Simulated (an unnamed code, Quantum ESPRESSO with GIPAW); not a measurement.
**ZrO2: relaxing the structure ahead of an NMR calculation**

Aim: relax the atoms of ZrO2 and see how far that moves its NMR shieldings.

Method: DFT, PBEsol, plane-wave PAW (pslibrary 1.0.0 recipes), relaxation, in Quantum ESPRESSO with GIPAW 8.0dev (patched build).

### 1. Starting point

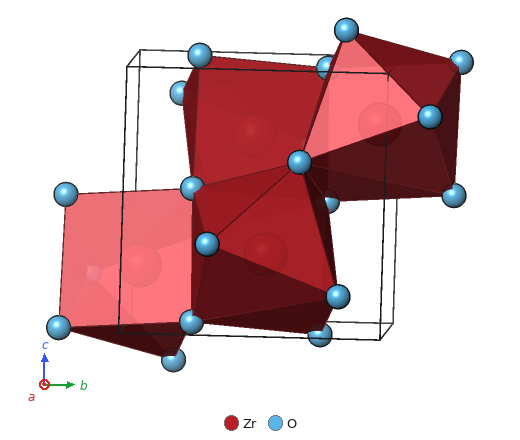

The starting structure, seen slightly off an axis (zirconium red, oxygen blue). Some periodic images of atoms are drawn too.

### 2. Relaxation

The free atoms are relaxed at fixed cell.

relax.in

```
&control
  calculation = 'relax'
  prefix = 'x'
  outdir = './tmp/'
  pseudo_dir = './'
  nstep = 50
  forc_conv_thr = 6.0d-04
  etot_conv_thr = 1.0d-05
/
&system
  ibrav = 0
  nat = 12
  ntyp = 2
  ecutwfc = 50
  ecutrho = 330
  nbnd = 48
/
&electrons
  conv_thr = 1.0d-08
  mixing_beta = 0.7
  electron_maxstep = 100
/
&ions
/
ATOMIC_SPECIES
  Zr 91.224 Zr.pbesol-spn-kjpaw_psl.1.0.0-gipaw.UPF
  O 15.999 O.pbesol-n-kjpaw_psl.1.0.0-gipaw.UPF
CELL_PARAMETERS angstrom
  5.14870000 0.00000000 0.00000000
  0.00000000 5.20230000 0.00000000
  -0.84776180 0.00000000 5.25515875
ATOMIC_POSITIONS crystal
  Zr 0.27620000 0.46030000 0.70900000
  Zr 0.72380000 0.96030000 0.79100000
  Zr 0.72380000 0.53970000 0.29100000
  Zr 0.27620000 0.03970000 0.20900000
  O 0.06940000 0.16850000 0.84630000
  O 0.93060000 0.66850000 0.65370000
  O 0.93060000 0.83150000 0.15370000
  O 0.06940000 0.33150000 0.34630000
  O 0.44900000 0.74410000 0.97920000
  O 0.55100000 0.24410000 0.52080000
  O 0.55100000 0.25590000 0.02080000
  O 0.44900000 0.75590000 0.47920000
K_POINTS automatic
  3 3 3 1 1 1
```

Run with:

```bash
$ mpirun -np 4 pw.x -nk 4 -in relax.in > relax.out
```

The log of the run:

```text
using ibrav=0 with symmetry is DISCOURAGED, use correct ibrav instead

     bravais-lattice index     =            0
     lattice parameter (alat)  =       9.7296  a.u.
     unit-cell volume          =     949.8946 (a.u.)^3
     number of atoms/cell      =           12
     number of atomic types    =            2
     number of electrons       =        96.00
     number of Kohn-Sham states=           48
     kinetic-energy cutoff     =      50.0000  Ry
     charge density cutoff     =     330.0000  Ry
     scf convergence threshold =      1.0E-08
     mixing beta               =       0.7000
     number of iterations used =            8  plain     mixing
     energy convergence thresh.=      1.0E-05
     force convergence thresh. =      6.0E-04
     Exchange-correlation= SLA-PW-PSX-PSC
                           (   1   4  10   8   0   0   0)
     nstep                     =           50

     celldm(1)=   9.729633  celldm(2)=   0.000000  celldm(3)=   0.000000
     celldm(4)=   0.000000  celldm(5)=   0.000000  celldm(6)=   0.000000

     crystal axes: (cart. coord. in units of alat)
               a(1) = (   1.000000   0.000000   0.000000 )
               a(2) = (   0.000000   1.010410   0.000000 )
               a(3) = (  -0.164656   0.000000   1.020677 )

     reciprocal axes: (cart. coord. in units 2 pi/alat)
               b(1) = (  1.000000 -0.000000  0.161320 )
               b(2) = (  0.000000  0.989697 -0.000000 )
               b(3) = (  0.000000  0.000000  0.979742 )

     PseudoPot. # 1 for Zr read from file:
     ./Zr.pbesol-spn-kjpaw_psl.1.0.0-gipaw.UPF

     PseudoPot. # 2 for O  read from file:
     ./O.pbesol-n-kjpaw_psl.1.0.0-gipaw.UPF

     atomic species   valence    mass     pseudopotential
     Zr               12.00    91.22400     Zr( 1.00)
     O                 6.00    15.99900     O ( 1.00)

      4 Sym. Ops., with inversion, found ( 2 have fractional translation)

   Cartesian axes

     site n.     atom                  positions (alat units)
         1        Zr     tau(   1) = (   0.1594592   0.4650919   0.7236599  )
         2        Zr     tau(   2) = (   0.5935575   0.9702971   0.8073554  )
         3        Zr     tau(   3) = (   0.6758852   0.5453185   0.2970170  )
         4        Zr     tau(   4) = (   0.2417870   0.0401133   0.2133215  )
         5        O      tau(   5) = (  -0.0699480   0.1702542   0.8637988  )
         6        O      tau(   6) = (   0.8229647   0.6754593   0.6672164  )
         7        O      tau(   7) = (   0.9052924   0.8401562   0.1568780  )
         8        O      tau(   8) = (   0.0123798   0.3349510   0.3534604  )
         9        O      tau(   9) = (   0.2877693   0.7518464   0.9994467  )
        10        O      tau(  10) = (   0.4652474   0.2466412   0.5315685  )
        11        O      tau(  11) = (   0.5475752   0.2585640   0.0212301  )
        12        O      tau(  12) = (   0.3700971   0.7637692   0.4891083  )

     number of k points=    10
                       cart. coord. in units 2pi/alat
        k(    1) = (   0.1666667   0.1649495   0.1901770), wk =   0.2962963
        k(    2) = (   0.1666667   0.1649495  -0.4629844), wk =   0.2962963
        k(    3) = (   0.1666667   0.1649495  -0.1364037), wk =   0.2962963
        k(    4) = (   0.1666667  -0.4948484   0.1901770), wk =   0.1481481
        k(    5) = (   0.1666667  -0.4948484  -0.4629844), wk =   0.1481481
        k(    6) = (   0.1666667  -0.4948484  -0.1364037), wk =   0.1481481
        k(    7) = (  -0.5000000   0.1649495   0.0826304), wk =   0.2962963
        k(    8) = (  -0.5000000   0.1649495  -0.5705310), wk =   0.1481481
        k(    9) = (  -0.5000000  -0.4948484   0.0826304), wk =   0.1481481
        k(   10) = (  -0.5000000  -0.4948484  -0.5705310), wk =   0.0740741

     Dense  grid:    96095 G-vectors     FFT dimensions: (  60,  60,  60)

     Smooth grid:    45367 G-vectors     FFT dimensions: (  45,  48,  48)

     Check: negative core charge=   -0.000005

     Initial potential from superposition of free atoms

     starting charge      95.9921, renormalised to      96.0000
     Starting wfcs are   84 randomized atomic wfcs

     Self-consistent Calculation

     iteration #  1     ecut=    50.00 Ry     beta= 0.70
     Davidson diagonalization with overlap
     ethr =  1.00E-02,  avg # of iterations =  1.0

     total energy              =   -1541.19669142 Ry
     estimated scf accuracy    <       4.26663514 Ry

     iteration #  2     ecut=    50.00 Ry     beta= 0.70
     Davidson diagonalization with overlap
     ethr =  4.44E-03,  avg # of iterations =  6.6

     total energy              =   -1542.90477437 Ry
     estimated scf accuracy    <       5.28126947 Ry

     iteration #  3     ecut=    50.00 Ry     beta= 0.70
     Davidson diagonalization with overlap
     ethr =  4.44E-03,  avg # of iterations =  2.0

     total energy              =   -1542.66290985 Ry
     estimated scf accuracy    <       1.08220121 Ry

     iteration #  4     ecut=    50.00 Ry     beta= 0.70
     Davidson diagonalization with overlap
     ethr =  1.13E-03,  avg # of iterations =  6.0

     total energy              =   -1543.66448615 Ry
     estimated scf accuracy    <       1.11143152 Ry

     iteration #  5     ecut=    50.00 Ry     beta= 0.70
[...]
End of self-consistent calculation
     [one-electron energies left out]

!    total energy              =   -1543.61249782 Ry
     total all-electron energy =    -29976.286540 Ry
[...]
The total energy is the sum of the following terms:
     one-electron contribution =    -120.82832862 Ry
     hartree contribution      =     122.65655173 Ry
     xc contribution           =    -130.95391469 Ry
     ewald contribution        =    -517.01301529 Ry
     one-center paw contrib.   =    -897.47379095 Ry

     convergence has been achieved in   9 iterations

     Forces acting on atoms (cartesian axes, Ry/au):

[...]
Total force =     0.004182     Total SCF correction =     0.000010
     Energy error            =      1.5E-04 Ry
     Gradient error          =      1.7E-03 Ry/Bohr

     number of scf cycles    =   4
     number of bfgs steps    =   3

     energy             old  =   -1543.6123526236 Ry
     energy             new  =   -1543.6124978175 Ry

     CASE: energy            _new < energy            _old

     new trust radius        =       0.0085261072 bohr
     new conv_thr            =       0.0000000003 Ry

ATOMIC_POSITIONS (crystal)
[...]
XML data file
     NEW-OLD atomic charge density approx. for the potential

     Check: negative core charge=   -0.000005

     Self-consistent Calculation

[...]
Threshold (ethr) on eigenvalues was too large:
     Diagonalizing with lowered threshold

[...]
End of self-consistent calculation
     [one-electron energies left out]

!    total energy              =   -1543.61254098 Ry
     total all-electron energy =    -29976.286583 Ry
[...]
The total energy is the sum of the following terms:
     one-electron contribution =    -120.91553865 Ry
     hartree contribution      =     122.69860230 Ry
     xc contribution           =    -130.95596659 Ry
     ewald contribution        =    -516.96571909 Ry
     one-center paw contrib.   =    -897.47391897 Ry

     convergence has been achieved in   8 iterations

     Forces acting on atoms (cartesian axes, Ry/au):

[...]
Total force =     0.002004     Total SCF correction =     0.000014
     Energy error            =      4.3E-05 Ry
     Gradient error          =      6.5E-04 Ry/Bohr

     number of scf cycles    =   5
     number of bfgs steps    =   4

     energy             old  =   -1543.6124978175 Ry
     energy             new  =   -1543.6125409839 Ry

     CASE: energy            _new < energy            _old

     new trust radius        =       0.0008106330 bohr
     new conv_thr            =       0.0000000001 Ry

ATOMIC_POSITIONS (crystal)
[...]
XML data file
     NEW-OLD atomic charge density approx. for the potential

     Check: negative core charge=   -0.000005

     Self-consistent Calculation

[...]
Threshold (ethr) on eigenvalues was too large:
     Diagonalizing with lowered threshold

[...]
total energy              =   -1543.61254429 Ry
[...]
iteration #  2     ecut=    50.00 Ry     beta= 0.70
     Davidson diagonalization with overlap
     ethr =  5.72E-10,  avg # of iterations =  2.0

     total energy              =   -1543.61254440 Ry
     estimated scf accuracy    <       0.00000001 Ry

     iteration #  3     ecut=    50.00 Ry     beta= 0.70
     Davidson diagonalization with overlap
     ethr =  1.37E-11,  avg # of iterations = 11.7

     total energy              =   -1543.61254444 Ry
     estimated scf accuracy    <          9.1E-09 Ry

     iteration #  4     ecut=    50.00 Ry     beta= 0.70
     Davidson diagonalization with overlap
     ethr =  9.52E-12,  avg # of iterations =  2.6

     total energy              =   -1543.61254444 Ry
     estimated scf accuracy    <          9.1E-10 Ry

     iteration #  5     ecut=    50.00 Ry     beta= 0.70
     Davidson diagonalization with overlap
     ethr =  9.45E-13,  avg # of iterations =  8.6

     total energy              =   -1543.61254444 Ry
     estimated scf accuracy    <          7.4E-10 Ry

     iteration #  6     ecut=    50.00 Ry     beta= 0.70
     Davidson diagonalization with overlap
     ethr =  7.66E-13,  avg # of iterations =  2.2

     End of self-consistent calculation
     [one-electron energies left out]

!    total energy              =   -1543.61254444 Ry
     total all-electron energy =    -29976.286586 Ry
     estimated scf accuracy    <          3.9E-11 Ry

     The total energy is the sum of the following terms:
     one-electron contribution =    -120.93808691 Ry
     hartree contribution      =     122.70993374 Ry
     xc contribution           =    -130.95640966 Ry
     ewald contribution        =    -516.95404229 Ry
     one-center paw contrib.   =    -897.47393932 Ry

     convergence has been achieved in   6 iterations

     Forces acting on atoms (cartesian axes, Ry/au):

[...]
atom    8 type  2   force =    -0.00015729    0.00019193    0.00006859
     atom    9 type  2   force =     0.00026497    0.00047740   -0.00029760
     atom   10 type  2   force =    -0.00026497    0.00047740    0.00029760
     atom   11 type  2   force =    -0.00026497   -0.00047740    0.00029760
     atom   12 type  2   force =     0.00026497   -0.00047740   -0.00029760

     Total force =     0.001434     Total SCF correction =     0.000032
     Energy error            =      3.5E-06 Ry
     Gradient error          =      4.8E-04 Ry/Bohr

     bfgs converged in   6 scf cycles and   5 bfgs steps
     (criteria: energy <  1.0E-05 Ry, force <  6.0E-04 Ry/Bohr)

     End of BFGS Geometry Optimization

     Final energy             =   -1543.6125444381 Ry

     File ./tmp/x.bfgs deleted, as requested
Begin final coordinates

ATOMIC_POSITIONS (crystal)
[...]
O                0.0683376531        0.3318609314        0.3458581249
O                0.4497086296        0.7425185886        0.9785573124
O                0.5502913704        0.2425185886        0.5214426876
O                0.5502913704        0.2574814114        0.0214426876
O                0.4497086296        0.7574814114        0.4785573124
End final coordinates

     XML data file, charge density, pseudopotentials, collected wavefunctions

   JOB DONE.
```

Wall time 5.2 min (4 MPI ranks of Arm Neoverse V1, shared host); peak memory 0.81 GiB; 21 min of CPU time.

The steps of the relaxation:

```tsv
step	energy less that of the first step (eV)	largest force (eV/Å)
1	0.0000	0.1519
2	-0.0027	0.1215
3	-0.0049	0.0897
4	-0.0069	0.0443
5	-0.0075	0.0208
6	-0.0075	0.0160
```

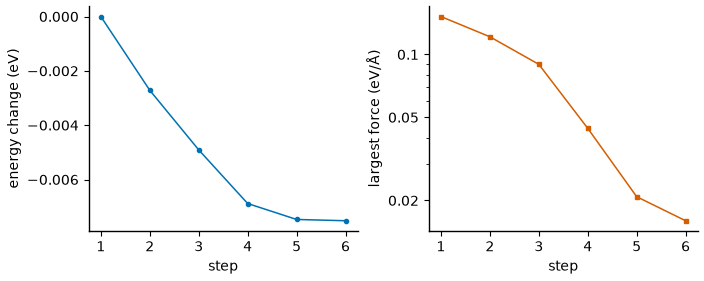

Energy and largest force along the relaxation.

The atoms that moved most (Å):

```tsv
atom	dx	dy	dz	length
Zr3	-0.001	0.016	-0.004	0.017
Zr2	-0.001	-0.016	-0.004	0.017
Zr4	0.001	0.016	0.004	0.017
Zr1	0.001	-0.016	0.004	0.017
O11	-0.004	0.008	0.003	0.010
O10	-0.004	-0.008	0.003	0.010
O12	0.004	0.008	-0.003	0.010
O9	0.004	-0.008	-0.003	0.010
```

The relaxed structure:

```xyz
12
Lattice="5.1487 0.0000 0.0000 0.0000 5.2023 0.0000 -0.8478 0.0000 5.2552" Properties=species:S:1:pos:R:3 pbc="T T T"
Zr    0.8222    2.3786    3.7300
Zr    3.0548    4.9798    4.1528
Zr    3.4787    2.8237    1.5252
Zr    1.2461    0.2225    1.1024
O    -0.3652    0.8747    4.4451
O     4.2423    3.4759    3.4376
O     4.6662    4.3276    0.8100
O     0.0586    1.7264    1.8175
O     1.4858    3.8628    5.1425
O     2.3912    1.2617    2.7403
O     2.8151    1.3395    0.1127
O     1.9097    3.9406    2.5149
```

The relaxation ends 0.6 meV an atom lower, with a largest force of 0.016 eV/Å.

### 3. Shieldings on the relaxed structure

The current that a uniform magnetic field induces gives the shielding at each nucleus.

pw.x and gipaw.x (a patched development version of Quantum ESPRESSO), PBEsol, 55 Ry, mesh 4×4×4.

nmr.in

```
&inputgipaw
  job = 'nmr'
  prefix = 'x'
  tmp_dir = './tmp/'
  restart_mode = 'from_scratch'
  verbosity = 'low'
  q_gipaw = 0.01
  spline_ps = .true.
  conv_threshold = 1.0d-11
  use_nmr_macroscopic_shape = .false.
  pawproj(1) = .true.
  pawproj(2) = .true.
/
```

Run with:

```bash
$ mpirun -np 4 gipaw.x -in nmr.in > nmr.out
```

The log of the run:

```text
[banner, memory and clock lines left out]
[a note of our patched build left out]

     Parallelizing q-star over 1 images

     IMPORTANT: XC functional enforced from input :
     Exchange-correlation= PBESOL
                           (   1   4  10   8   0   0   0)
     Any further DFT definition will be discarded
     Please, verify this is what you really want

     Check: negative core charge=   -0.000005
[...]
projs nearly linearly dependent: l=0  n1,n2= 1, 2  s=  0.99376748
[...]
alpha_pv=     94.6047 eV

     spline_ps is .false., expect some extrapolation errors

     q-space interpolation up to    66.00 Rydberg

     GIPAW job: nmr
     NMR macroscopic correction: no
[...]
Computing the magnetic susceptibility     isolve=0    ethr=  0.1000E-10
     Starting from scratch
     k-point #    1 of    16      pool #  1    cpu time:       1.3
[...]
End of magnetic susceptibility calculation

     f-sum rule (1st term):
           -99.2463          0.0000          0.0092
[...]
Atom  3  Zr  pos: (  0.675646  0.548424  0.296225)  Total sigma:        1673.52
[...]
Atom  4  Zr  pos: (  0.242027  0.043219  0.214114)  Total sigma:        1673.52
[...]
Atom  5  O   pos: ( -0.070938  0.169889  0.863348)  Total sigma:        -201.50
[...]
O       5    anisotropy:   -239.55    eta:    0.5155
[...]
Atom  6  O   pos: (  0.823954  0.675095  0.667667)  Total sigma:        -201.50
[...]
Atom  7  O   pos: (  0.906282  0.840521  0.157329)  Total sigma:        -201.50
[...]
Atom  8  O   pos: (  0.011390  0.335316  0.353009)  Total sigma:        -201.50
[...]
Atom  9  O   pos: (  0.288584  0.750249  0.998791)  Total sigma:        -126.43
[...]
O       9    anisotropy:   -133.64    eta:    0.8967
[...]
Atom 10  O   pos: (  0.464433  0.245043  0.532224)  Total sigma:        -126.43
[...]
Atom 11  O   pos: (  0.546761  0.260162  0.021886)  Total sigma:        -126.43
[...]
Atom 12  O   pos: (  0.370912  0.765367  0.488452)  Total sigma:        -126.43
[...]
```

The job ended after 21 min (4 MPI ranks; peak memory 0.48 GiB).

Before and after:

```tsv
site	atom no.	mean bond before (Å)	after (Å)	σ_iso before (ppm)	after (ppm)
Zr	1	2.158	2.158	1676.6	1673.5
O(1)	5	2.092	2.091	-202.4	-201.5
O(2)	9	2.207	2.207	-126.4	-126.4
```

### 4. What came out

* σ_iso of Zr: 1674 ppm
* σ_iso of O(1): -201.5 ppm
* σ_iso of O(2): -126.4 ppm

In words: The largest change of shielding is -3.1 ppm, on Zr. The largest move of an atom is 0.017 Å in the cell's frame. The scalar-relativistic files are used with non-relativistic response operators, which weighs most on the heavy atoms' own shieldings. In PBE checks against another PAW code, field gradients made this way came out (cores as stored) 4 to 9 % larger on O (three silicas and corundum) and 6 % smaller on Al (corundum alone). This build of gipaw.x prints that it is not audited and that its numbers are no references by themselves. The session's other runs are not shown; 0 of its 8 runs failed.

[Banner, clock, file and message-heading lines were taken out of the pw.x and gipaw.x logs.]

[Logs are printed without paths, hosts, clocks, repeated set-up lines and the standing remarks that a program may print on its own settings, such as how far it seeks lower states.]

[Hosts, paths, dates, database ids (printed as entryN), source tags and the programs' standing remarks are cut or masked in the printed files.]
